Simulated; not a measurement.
# NaCu6Sn6: single-point calculation (part 1 of 3)

System: NaCu6Sn6 (slab, 13 atoms in the cell).
Method: DFT, PBE, plane waves, PAW, spin-polarised.

The structure derives from an entry of the Crystallography Open Database. Figures and captions count atoms from 1; the log counts them from 0 in places.

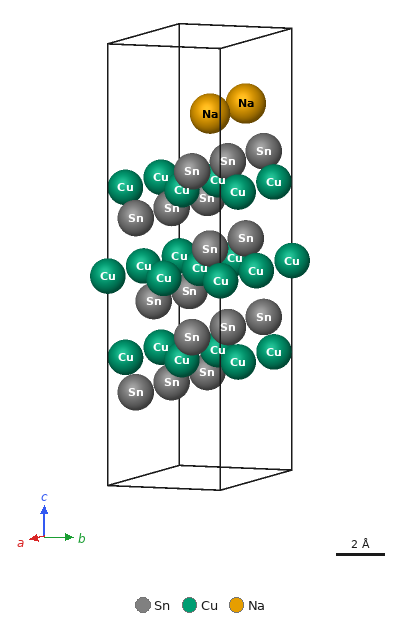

*The structure as given in the input (spheres-only view of the 2 × 1 repeat of the cell, with the vacuum cut short, seen slightly off an axis). An atom can appear more than once, as a periodic image.*

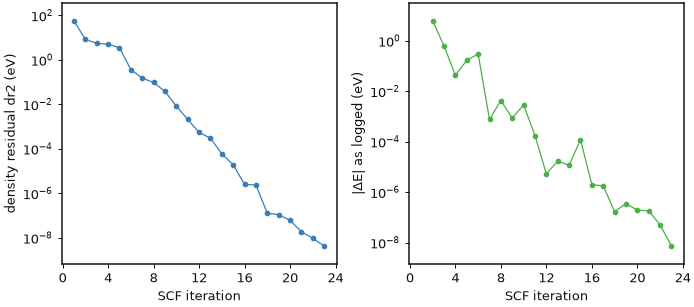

*Convergence of the self-consistent field: density residual dr2 and size of the energy change against the SCF iteration.*

The residual falls at every step.

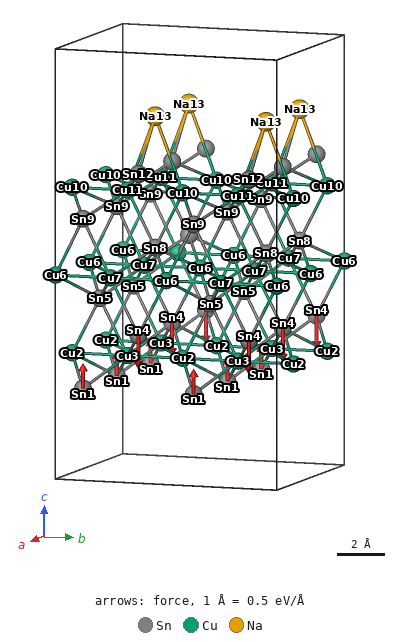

*Forces on the atoms as red arrows (ball-and-stick view of the 2 × 2 repeat of the cell, with the vacuum cut short, seen slightly off an axis; atoms are numbered from 1 in the order of the input); the smallest are left out.*

The largest act on Sn4 (0.74 eV/Å); Sn1 (0.55 eV/Å). The geometry is not a stationary point of this energy.

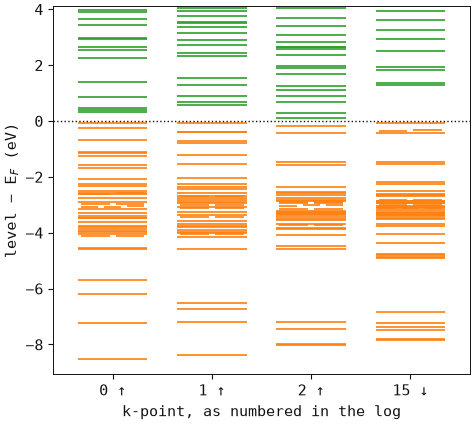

*Kohn–Sham levels near the Fermi level (dotted) at the few k-points that the log prints; levels within 0.02 eV of each other stand side by side.*

The system is metallic on the full mesh.

The input that produced these results follows, with the program's output.

The input
```yaml
crystal:
  lattice:
    - [4.2006666613, 0.0, 0.0]
    - [0.0, 5.0663274966, 0.0]
    - [0.0, 0.0, 28.7010241108]
  atoms:
    - { symbol: Sn, position: [0.0, 0.25, 0.2961566795], spin: 0.2 }
    - { symbol: Cu, position: [0.5, 0.0, 0.3384070191], spin: 0.2 }
    - { symbol: Cu, position: [0.5, 0.5, 0.3384070191], spin: 0.2 }
    - { symbol: Sn, position: [0.0, 0.75, 0.3806573586], spin: 0.2 }
    - { symbol: Sn, position: [0.5, 0.25, 0.4229076982], spin: 0.2 }
    - { symbol: Cu, position: [0.0, 0.0019301078, 0.4653947413], spin: 0.2 }
    - { symbol: Cu, position: [0.0, 0.4980698922, 0.4653947413], spin: 0.2 }
    - { symbol: Sn, position: [0.5, 0.75, 0.5036183024], spin: 0.2 }
    - { symbol: Sn, position: [0.0, 0.25, 0.5524326894], spin: 0.2 }
    - { symbol: Cu, position: [0.5, -0.0008707537, 0.5884833393], spin: 0.2 }
    - { symbol: Cu, position: [0.5, 0.5008707537, 0.5884833393], spin: 0.2 }
    - { symbol: Sn, position: [0.0, 0.75, 0.6245889552], spin: 0.2 }
    - { symbol: Na, position: [0.5, -0.25, 0.7021761287], spin: 0.2 }
basis:
  ecutwfc: 420
kpoints:
  mp_grid: { grid: [7, 6, 1] }
hamiltonian:
  xc: pbe
scf:
  occupations: { method: cold, width: 0.05 }
output:
  forces: true
  eigenvalues: true
efield:
  axis: 3
  dipole_correction: true
  ramp_width: 0.04
magnetization:
  spin_polarized: true
```

Launch command:
```bash
dft run input.yaml --threads 2 --pin off --max-ram 5120MiB --backend cpu --events-out ev --progress --plain --runs-dir out
```

Output
```
Engine: dft, aarch64-unknown-linux-gnu
Pseudopotentials: kind: paw
Pseudopotential: Sn, paw, valence charge 14, recommended cutoff 420 eV (normal), Sn.paw
Pseudopotential: Cu, paw, valence charge 19, recommended cutoff 420 eV (normal), Cu.paw
Pseudopotential: Na, paw, valence charge 9, recommended cutoff 420 eV (normal), Na.paw
Functional definition: PBE
  parameter kappa = 0.804
  parameter beta = 0.06672455060314922
  exchange = pbe_x(kappa = kappa, mu = beta*pi^2/3)
  correlation = pbe_c(beta = beta)
Crystal: 13 atoms, lattice volume = 610.814 Å³
Basis set: ecut = 420 eV, 11865 PW (Γ), exchange–correlation on 60×72×384 points (8 copies of the dense FFT grid, shifted against one another)
Bands: 126, of which v1, the nominal top of the filled ones, is band 104 counted from 1 (103 counted from 0)
Symmetry: 4 space group operations
k-points: 16 of 42
Non-local potential: Sn, projectors of the file, l = 0: 2, l = 1: 2, l = 2: 2, l = 3: 2
Non-local potential: Cu, projectors of the file, l = 0: 3, l = 1: 2, l = 2: 3, l = 3: 1
Non-local potential: Na, projectors of the file, l = 0: 3, l = 1: 2, l = 2: 1
PAW form: soft (Blöchl's): semilocal exchange-correlation on the pseudo side does not see the compensation charge
PAW one-centre angular grid: Sn, 590 points (default); XC on 64 Gauss nodes
PAW one-centre angular grid: Cu, 590 points (default); XC on 64 Gauss nodes
PAW one-centre angular grid: Na, 110 points (default); XC on 64 Gauss nodes
Initial density: superposition of atomic densities (neutral atoms: chi_scale 0, normalization atom)
Starting moments: Σ|m| = 2.6 μB on 13 of 13 sites
Initial wavefunctions: pseudopotential atomic-orbital guess
Functional: x = pbe(κ = 0.804, μ = 0.2195149727645171), c = pbe(β = 0.06672455060314922)
```

The run behind this (13 atoms in its input) took 6.1 min on 2 threads of Arm Neoverse V1, with a peak memory of 2.2 GiB. The host was shared with other jobs. The program was a development build.
